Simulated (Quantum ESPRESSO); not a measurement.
# Collinear magnetic orders of NiS with Quantum ESPRESSO, part 2 of 3

A self-consistent run ends on one state, which hangs on the start. Several orders of NiS are started in Quantum ESPRESSO and their energies compared.

Quantum ESPRESSO 7.5; PBE with U = 6 eV on Ni d (ortho-atomic projectors); plane waves with GBRV 1.5 PBE potentials, no spin-orbit coupling.

So far: Set-up; Run 1, typed as ferro ++.

## (3) Start 2: antiferro q=(0,0,1/2) +−+−

This order needs a doubled cell of 8 atoms. The wavevector q is in fractions of the reciprocal vectors of the crystal's primitive cell, as the cells of these inputs are built from it; moments change sign between cells as cos(2π q·R).

File pw.in:

```
&CONTROL
  calculation = 'scf'
  prefix = 'pwscf'
  outdir = './tmp'
  pseudo_dir = './pseudo'
  disk_io = 'nowf'
/
&SYSTEM
  ibrav = 0
  celldm(1) = 8
  nat = 8
  ntyp = 3
  ecutwfc = 40
  ecutrho = 280
  nbnd = 61
  occupations = 'smearing'
  smearing = 'fd'
  degauss = 0.00367493
  nspin = 2
  starting_magnetization(1) = 0.1111
  starting_magnetization(2) = -0.1111
  starting_magnetization(3) = 0
/
&ELECTRONS
  conv_thr = 1.6d-08
  electron_maxstep = 150
  mixing_beta = 0.3
/
ATOMIC_SPECIES
Ni1    58.6934 ni_pbe_v1.4.uspp.F.UPF
Ni2    58.6934 ni_pbe_v1.4.uspp.F.UPF
S      32.0600 s_pbe_v1.4.uspp.F.UPF
CELL_PARAMETERS alat
   0.8102200759333    0.0000000000000    0.0000000000000
  -0.4051100379666    0.7016711684190    0.0000000000000
   0.0000000000000    0.0000000000000    2.5227843763754
ATOMIC_POSITIONS crystal
Ni1     0.0000000000    0.0000000000    0.0000000000
Ni2     0.0000000000    0.0000000000    0.5000000000
Ni1     0.0000000000    0.0000000000    0.2500000000
Ni2     0.0000000000    0.0000000000    0.7500000000
S       0.3333333333    0.6666666667    0.1250000000
S       0.3333333333    0.6666666667    0.6250000000
S       0.6666666667    0.3333333333    0.3750000000
S       0.6666666667    0.3333333333    0.8750000000
K_POINTS automatic
8 8 2 0 0 0
HUBBARD {ortho-atomic}
U Ni1-3d 6.0000
U Ni2-3d 6.0000
```

Started as:

```sh
$ OMP_NUM_THREADS=1 mpirun -n 4 pw.x -nk 4 -in pw.in > pw.out
```

The program printed:

```text
[banner, memory and clock lines left out]
Program PWSCF v.7.5 starts

     Message from routine setup:
     using ibrav=0 with symmetry is DISCOURAGED, use correct ibrav instead

     bravais-lattice index     =            0
     lattice parameter (alat)  =       8.0000  a.u.
     unit-cell volume          =     734.3223 (a.u.)^3
     number of atoms/cell      =            8
     number of atomic types    =            3
     number of electrons       =        96.00
     number of Kohn-Sham states=           61
     kinetic-energy cutoff     =      40.0000  Ry
     charge density cutoff     =     280.0000  Ry
     scf convergence threshold =      1.6E-08
     mixing beta               =       0.3000
     number of iterations used =            8  plain     mixing
     Exchange-correlation=  SLA  PW   PBX  PBC
                           (   1   4   3   4   0   0   0)
     Hubbard projectors: ortho-atomic
     Hubbard parameters of DFT+U (Dudarev formulation) in eV:
     U(Ni1-3d) =  6.0000
     U(Ni2-3d) =  6.0000

     Internal variables: lda_plus_u =T, lda_plus_u_kind = 0

     Internal variables: orbital_resolved =F, hub_pot_fix =F, apply_U = F

     celldm(1)=   8.000000  celldm(2)=   0.000000  celldm(3)=   0.000000
     celldm(4)=   0.000000  celldm(5)=   0.000000  celldm(6)=   0.000000

     crystal axes: (cart. coord. in units of alat)
               a(1) = (   0.810220   0.000000   0.000000 )
               a(2) = (  -0.405110   0.701671   0.000000 )
               a(3) = (   0.000000   0.000000   2.522784 )

     reciprocal axes: (cart. coord. in units 2 pi/alat)
               b(1) = (  1.234233  0.712585 -0.000000 )
               b(2) = (  0.000000  1.425169  0.000000 )
               b(3) = (  0.000000 -0.000000  0.396387 )

     PseudoPot. # 1 for Ni read from file:
     ni_pbe_v1.4.uspp.F.UPF
     Pseudo is Ultrasoft + core correction, Zval = 18.0

     PseudoPot. # 2 for Ni read from file:
     ni_pbe_v1.4.uspp.F.UPF
     Pseudo is Ultrasoft + core correction, Zval = 18.0

     PseudoPot. # 3 for S  read from file:
     s_pbe_v1.4.uspp.F.UPF
     Pseudo is Ultrasoft + core correction, Zval =  6.0

     atomic species   valence    mass     pseudopotential
     Ni1              18.00    58.69340     Ni( 1.00)
     Ni2              18.00    58.69340     Ni( 1.00)
     S                 6.00    32.06000     S ( 1.00)

     Starting magnetic structure
     atomic species   magnetization
     Ni1             0.111
     Ni2            -0.111
     S               0.000

     12 Sym. Ops. (no inversion) found ( 6 have fractional translation)

   Cartesian axes

     site n.     atom                  positions (alat units)
         1        Ni1    tau(   1) = (   0.0000000   0.0000000   0.0000000  )
         2        Ni2    tau(   2) = (   0.0000000   0.0000000   1.2613922  )
         3        Ni1    tau(   3) = (   0.0000000   0.0000000   0.6306961  )
         4        Ni2    tau(   4) = (   0.0000000   0.0000000   1.8920883  )
         5        S      tau(   5) = (  -0.0000000   0.4677808   0.3153480  )
         6        S      tau(   6) = (  -0.0000000   0.4677808   1.5767402  )
         7        S      tau(   7) = (   0.4051100   0.2338904   0.9460441  )
         8        S      tau(   8) = (   0.4051100   0.2338904   2.2074363  )

     number of k points=    20  Fermi-Dirac smearing, width (Ry)=  0.0037
                       cart. coord. in units 2pi/alat
        k(    1) = (   0.0000000   0.0000000   0.0000000), wk =   0.0078125
        k(    2) = (   0.0000000   0.0000000  -0.1981937), wk =   0.0078125
        k(    3) = (   0.0000000   0.1781461   0.0000000), wk =   0.0468750
        k(    4) = (   0.0000000   0.1781461  -0.1981937), wk =   0.0468750
        k(    5) = (   0.0000000   0.3562923   0.0000000), wk =   0.0468750
        [... 15 further k-points ...]

     Dense  grid:    58175 G-vectors     FFT dimensions: (  36,  36, 108)

     Smooth grid:    25023 G-vectors     FFT dimensions: (  27,  27,  96)

     Check: negative core charge=   -0.000009
     Generating pointlists ...
     new r_m :   0.2327 (alat units)  1.8617 (a.u.) for type    1
     new r_m :   0.2327 (alat units)  1.8617 (a.u.) for type    2
     new r_m :   0.2327 (alat units)  1.8617 (a.u.) for type    3

     Initial potential from superposition of free atoms

     starting charge      87.9999, renormalised to      96.0000

     STARTING HUBBARD OCCUPATIONS:

     =================== HUBBARD OCCUPATIONS ===================
     ------------------------ ATOM    1 ------------------------
     Tr[ns(  1)] (up, down, total) =   5.00000  3.00000  8.00000
     Atomic magnetic moment for atom   1 =   2.00000
     [... lines left out ...]
     ------------------------ ATOM    2 ------------------------
     Tr[ns(  2)] (up, down, total) =   3.00000  5.00000  8.00000
     Atomic magnetic moment for atom   2 =  -2.00000
     [... lines left out ...]
     ------------------------ ATOM    3 ------------------------
     Tr[ns(  3)] (up, down, total) =   5.00000  3.00000  8.00000
     Atomic magnetic moment for atom   3 =   2.00000
     [... lines left out ...]
     ------------------------ ATOM    4 ------------------------
     Tr[ns(  4)] (up, down, total) =   3.00000  5.00000  8.00000
     Atomic magnetic moment for atom   4 =  -2.00000
     [... lines left out ...]
     Number of occupied Hubbard levels =   32.0000

     Atomic wfc used for Hubbard projectors are orthogonalized

     Starting wfcs are   68 randomized atomic wfcs

     Self-consistent Calculation

     iteration #  1     ecut=    40.00 Ry     beta= 0.30
     Davidson diagonalization with overlap
     ethr =  1.00E-02,  avg # of iterations =  6.1

     =================== HUBBARD OCCUPATIONS ===================
     ------------------------ ATOM    1 ------------------------
     Tr[ns(  1)] (up, down, total) =   1.41694  0.55717  1.97411
     Atomic magnetic moment for atom   1 =   0.85977
     [... lines left out ...]
     ------------------------ ATOM    2 ------------------------
     Tr[ns(  2)] (up, down, total) =   0.55724  1.41686  1.97410
     Atomic magnetic moment for atom   2 =  -0.85961
     [... lines left out ...]
     ------------------------ ATOM    3 ------------------------
     Tr[ns(  3)] (up, down, total) =   1.41694  0.55717  1.97411
     Atomic magnetic moment for atom   3 =   0.85977
     [... lines left out ...]
     ------------------------ ATOM    4 ------------------------
     Tr[ns(  4)] (up, down, total) =   0.55724  1.41686  1.97410
     Atomic magnetic moment for atom   4 =  -0.85961
     [... lines left out ...]
     Number of occupied Hubbard levels =    7.8964

     total energy              =   -1412.05433122 Ry
     estimated scf accuracy    <     180.64879032 Ry

     total magnetization       =     0.00 Bohr mag/cell
     absolute magnetization    =     4.13 Bohr mag/cell

     iteration #  2     ecut=    40.00 Ry     beta= 0.30
     Davidson diagonalization with overlap
     ethr =  1.00E-02,  avg # of iterations =  3.2

     total energy              =   -1464.39660756 Ry
     estimated scf accuracy    <      66.58104488 Ry

     total magnetization       =     0.00 Bohr mag/cell
     absolute magnetization    =     0.41 Bohr mag/cell

     [... further iterations left out ...]

     iteration # 21     ecut=    40.00 Ry     beta= 0.30
     Davidson diagonalization with overlap
     ethr =  1.43E-10,  avg # of iterations =  2.0

     total energy              =   -1468.96981994 Ry
     estimated scf accuracy    <       0.00000003 Ry

     total magnetization       =     0.00 Bohr mag/cell
     absolute magnetization    =     6.80 Bohr mag/cell

     iteration # 22     ecut=    40.00 Ry     beta= 0.30
     Davidson diagonalization with overlap
     ethr =  2.63E-11,  avg # of iterations =  3.4

     Magnetic moment per site  (integrated on atomic sphere of radius R)
     atom   1 (R=0.233)  charge= 16.3424  magn=  1.4487
     atom   2 (R=0.233)  charge= 16.3424  magn= -1.4487
     atom   3 (R=0.233)  charge= 16.3424  magn=  1.4487
     atom   4 (R=0.233)  charge= 16.3424  magn= -1.4487
     atom   5 (R=0.233)  charge=  4.1633  magn=  0.2180
     atom   6 (R=0.233)  charge=  4.1632  magn= -0.2180
     atom   7 (R=0.233)  charge=  4.1424  magn=  0.0000
     atom   8 (R=0.233)  charge=  4.1424  magn=  0.0000

     End of self-consistent calculation

     =================== HUBBARD OCCUPATIONS ===================
     ------------------------ ATOM    1 ------------------------
     Tr[ns(  1)] (up, down, total) =   4.93204  3.49549  8.42753
     Atomic magnetic moment for atom   1 =   1.43655
     [... lines left out ...]
     ------------------------ ATOM    2 ------------------------
     Tr[ns(  2)] (up, down, total) =   3.49548  4.93203  8.42751
     Atomic magnetic moment for atom   2 =  -1.43656
     [... lines left out ...]
     ------------------------ ATOM    3 ------------------------
     Tr[ns(  3)] (up, down, total) =   4.93204  3.49549  8.42753
     Atomic magnetic moment for atom   3 =   1.43655
     [... lines left out ...]
     ------------------------ ATOM    4 ------------------------
     Tr[ns(  4)] (up, down, total) =   3.49548  4.93203  8.42751
     Atomic magnetic moment for atom   4 =  -1.43656
     [... lines left out ...]
     Number of occupied Hubbard levels =   33.7101

     [... lines left out ...]
     the Fermi energy is    12.9589 ev

!    total energy              =   -1468.96982028 Ry
     estimated scf accuracy    <       0.00000001 Ry
     smearing contrib. (-TS)   =      -0.00000298 Ry
     internal energy E=F+TS    =   -1468.96981730 Ry

     The total energy is F=E-TS. E is the sum of the following terms:
     one-electron contribution =   -1035.52229315 Ry
     hartree contribution      =     566.72188897 Ry
     xc contribution           =    -176.72827926 Ry
     ewald contribution        =    -823.91140845 Ry
     Hubbard energy            =       0.47027459 Ry

     total magnetization       =     0.00 Bohr mag/cell
     absolute magnetization    =     6.80 Bohr mag/cell

     convergence has been achieved in  22 iterations
```

The job ended after 96 s (4 MPI ranks of Arm Neoverse V2, shared host; peak memory 0.74 GiB).

Spin moment in the atom's sphere by atom:

| atom | spin moment in the atom's sphere (μB) |
| --- | --- |
| Ni1 | 1.45 |
| Ni2 | -1.45 |
| Ni3 | 1.45 |
| Ni4 | -1.45 |
| S5 | 0.22 |
| S6 | -0.22 |
| S7 | 0.00 |
| S8 | 0.00 |

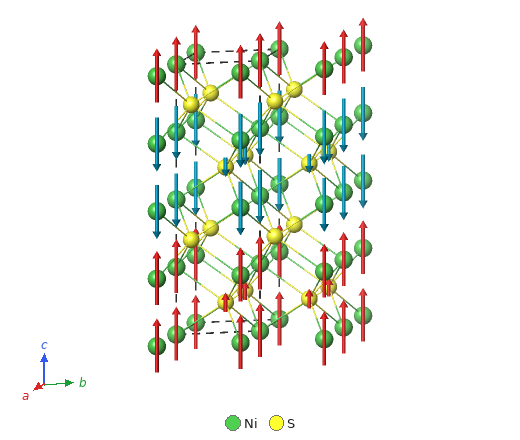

Spin moment in the atom's sphere as arrows, the longest 1.45 μB. Up and down stand for the sign. Arrows give size and sign along the axis of quantisation, drawn up and down the page. Each arrow also spans its atom, so small moments look longer than they are. The two directions have two colours. Bonds to atoms that aren't drawn are left out. 2×2×1 cells are drawn. Some periodic images of atoms are drawn too.

Numbers from this step:

* smearing term TS: 4.05e-5 eV
* magnetization: 0 μB
* absolute magnetization: 6.804 μB
* final state: antiferromagnetic

## (4) Run 3, typed as antiferro +−

File pw.in:

```
&CONTROL
  calculation = 'scf'
  prefix = 'pwscf'
  outdir = './tmp'
  pseudo_dir = './pseudo'
  disk_io = 'nowf'
/
&SYSTEM
  ibrav = 0
  celldm(1) = 8
  nat = 4
  ntyp = 3
  ecutwfc = 40
  ecutrho = 280
  nbnd = 33
  occupations = 'smearing'
  smearing = 'fd'
  degauss = 0.00367493
  nspin = 2
  starting_magnetization(1) = 0.1111
  starting_magnetization(2) = -0.1111
  starting_magnetization(3) = 0
/
&ELECTRONS
  conv_thr = 8d-09
  electron_maxstep = 150
  mixing_beta = 0.3
/
ATOMIC_SPECIES
Ni1    58.6934 ni_pbe_v1.4.uspp.F.UPF
Ni2    58.6934 ni_pbe_v1.4.uspp.F.UPF
S      32.0600 s_pbe_v1.4.uspp.F.UPF
CELL_PARAMETERS alat
   0.8102200759333    0.0000000000000    0.0000000000000
  -0.4051100379666    0.7016711684190    0.0000000000000
   0.0000000000000    0.0000000000000    1.2613921881877
ATOMIC_POSITIONS crystal
Ni1     0.0000000000    0.0000000000    0.0000000000
Ni2     0.0000000000    0.0000000000    0.5000000000
S       0.3333333333    0.6666666667    0.2500000000
S       0.6666666667    0.3333333333    0.7500000000
K_POINTS automatic
8 8 4 0 0 0
HUBBARD {ortho-atomic}
U Ni1-3d 6.0000
U Ni2-3d 6.0000
```

The program printed:

```text
     [... lines left out ...]
Program PWSCF v.7.5 starts
     [... lines left out ...]
     number of atoms/cell      =            4
     [... lines left out ...]
     number of electrons       =        48.00
     number of Kohn-Sham states=           33
     kinetic-energy cutoff     =      40.0000  Ry
     charge density cutoff     =     280.0000  Ry
     scf convergence threshold =      8.0E-09
     [... lines left out ...]
     12 Sym. Ops., with inversion, found
     [... lines left out ...]
     number of k points=    35  Fermi-Dirac smearing, width (Ry)=  0.0037
     [... lines left out ...]
     iteration # 23     ecut=    40.00 Ry     beta= 0.30
     [... lines left out ...]
     Magnetic moment per site  (integrated on atomic sphere of radius R)
     atom   1 (R=0.233)  charge= 16.3560  magn=  1.3856
     atom   2 (R=0.233)  charge= 16.3560  magn= -1.3856
     atom   3 (R=0.233)  charge=  4.1454  magn= -0.0000
     atom   4 (R=0.233)  charge=  4.1454  magn= -0.0000
     [... lines left out ...]
     Tr[ns(  1)] (up, down, total) =   4.92320  3.53330  8.45650
     [... lines left out ...]
     Tr[ns(  2)] (up, down, total) =   3.53331  4.92320  8.45651
     [... lines left out ...]
     the Fermi energy is    13.0379 ev
!    total energy              =    -734.49883111 Ry
     estimated scf accuracy    <          4.6E-09 Ry
     smearing contrib. (-TS)   =      -0.00000002 Ry
     [... lines left out ...]
     total magnetization       =     0.00 Bohr mag/cell
     absolute magnetization    =     3.14 Bohr mag/cell
     convergence has been achieved in  23 iterations
```

Elapsed: 39 s, on 4 MPI ranks; peak memory 0.47 GiB.

Spin moment in the atom's sphere by atom:

| atom | spin moment in the atom's sphere (μB) |
| --- | --- |
| Ni1 | 1.39 |
| Ni2 | -1.39 |
| S3 | 0.00 |
| S4 | 0.00 |

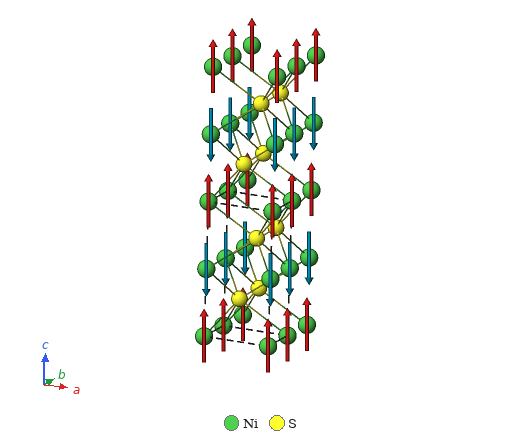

Spin moment in the atom's sphere as arrows, the longest 1.39 μB. Up and down stand for the sign. Arrows give size and sign along the axis of quantisation, drawn up and down the page. The two directions have two colours. Bonds to atoms that aren't drawn are left out. 1×2×2 cells are drawn. Some periodic images of atoms are drawn too.

Read from the output:

```
smearing term TS       : 3.31e-7 eV
magnetization          : 0 μB
absolute magnetization : 3.145 μB
final state            : antiferromagnetic
```

## (5) Run 4, typed as antiferro q=(0,1/2,0) +−+−

This order needs a doubled cell of 8 atoms.

File pw.in:

```
&CONTROL
  calculation = 'scf'
  prefix = 'pwscf'
  outdir = './tmp'
  pseudo_dir = './pseudo'
  disk_io = 'nowf'
/
&SYSTEM
  ibrav = 0
  celldm(1) = 8
  nat = 8
  ntyp = 3
  ecutwfc = 40
  ecutrho = 280
  nbnd = 61
  occupations = 'smearing'
  smearing = 'fd'
  degauss = 0.00367493
  nspin = 2
  starting_magnetization(1) = 0.1111
  starting_magnetization(2) = -0.1111
  starting_magnetization(3) = 0
/
&ELECTRONS
  conv_thr = 1.6d-08
  electron_maxstep = 150
  mixing_beta = 0.3
/
ATOMIC_SPECIES
Ni1    58.6934 ni_pbe_v1.4.uspp.F.UPF
Ni2    58.6934 ni_pbe_v1.4.uspp.F.UPF
S      32.0600 s_pbe_v1.4.uspp.F.UPF
CELL_PARAMETERS alat
   0.8102200759333    0.0000000000000    0.0000000000000
  -0.8102200759333    1.4033423368379    0.0000000000000
   0.0000000000000    0.0000000000000    1.2613921881877
ATOMIC_POSITIONS crystal
Ni1     0.0000000000    0.0000000000    0.0000000000
Ni2     0.0000000000    0.5000000000    0.0000000000
Ni1     0.0000000000    0.0000000000    0.5000000000
Ni2     0.0000000000    0.5000000000    0.5000000000
S       0.3333333333    0.3333333334    0.2500000000
S       0.3333333333    0.8333333333    0.2500000000
S       0.6666666667    0.1666666666    0.7500000000
S       0.6666666667    0.6666666666    0.7500000000
K_POINTS automatic
8 4 4 0 0 0
HUBBARD {ortho-atomic}
U Ni1-3d 6.0000
U Ni2-3d 6.0000
```

The program printed:

```text
     [... lines left out ...]
Program PWSCF v.7.5 starts
     [... lines left out ...]
     number of atoms/cell      =            8
     [... lines left out ...]
     number of electrons       =        96.00
     number of Kohn-Sham states=           61
     kinetic-energy cutoff     =      40.0000  Ry
     charge density cutoff     =     280.0000  Ry
     scf convergence threshold =      1.6E-08
     [... lines left out ...]
      8 Sym. Ops., with inversion, found ( 4 have fractional translation)
     [... lines left out ...]
     number of k points=    39  Fermi-Dirac smearing, width (Ry)=  0.0037
     [... lines left out ...]
     iteration # 26     ecut=    40.00 Ry     beta= 0.30
     [... lines left out ...]
     Magnetic moment per site  (integrated on atomic sphere of radius R)
     atom   1 (R=0.233)  charge= 16.3467  magn=  1.4285
     atom   2 (R=0.233)  charge= 16.3467  magn= -1.4285
     atom   3 (R=0.233)  charge= 16.3467  magn=  1.4285
     atom   4 (R=0.233)  charge= 16.3467  magn= -1.4285
     atom   5 (R=0.233)  charge=  4.1507  magn= -0.0719
     atom   6 (R=0.233)  charge=  4.1507  magn=  0.0719
     atom   7 (R=0.233)  charge=  4.1507  magn=  0.0719
     atom   8 (R=0.233)  charge=  4.1507  magn= -0.0719
     [... lines left out ...]
     Tr[ns(  1)] (up, down, total) =   4.92831  3.50763  8.43594
     [... lines left out ...]
     Tr[ns(  2)] (up, down, total) =   3.50763  4.92831  8.43594
     [... lines left out ...]
     Tr[ns(  3)] (up, down, total) =   4.92831  3.50763  8.43594
     [... lines left out ...]
     Tr[ns(  4)] (up, down, total) =   3.50763  4.92831  8.43594
     [... lines left out ...]
     the Fermi energy is    12.9178 ev
!    total energy              =   -1468.96228163 Ry
     estimated scf accuracy    <          6.4E-09 Ry
     smearing contrib. (-TS)   =      -0.00009309 Ry
     [... lines left out ...]
     total magnetization       =    -0.00 Bohr mag/cell
     absolute magnetization    =     6.49 Bohr mag/cell
     convergence has been achieved in  26 iterations
```

It took 3.6 min on 4 MPI ranks; peak memory 0.88 GiB; 14 min of CPU time.

Numbers from this step:

```
smearing term TS       : 0.001267 eV
magnetization          : 0 μB
absolute magnetization : 6.486 μB
final state            : antiferromagnetic
largest moment         : 1.428 μB
```

[end of part 2 of 3]

[Logs and program files are shortened in this print: banners, set-up blocks, solver, clock and traceback lines can be left out without a mark of their own.]

[Logs are printed without paths, hosts, clocks, repeated set-up lines and the standing remarks that a program may print on its own settings, such as how far it seeks lower states.]

[Hosts, paths, dates, database ids (printed as entryN), source tags and the programs' standing remarks are cut or masked in the printed files.]

[Where a cell is said to come from a database of computed structures, the database is the Materials Project.]
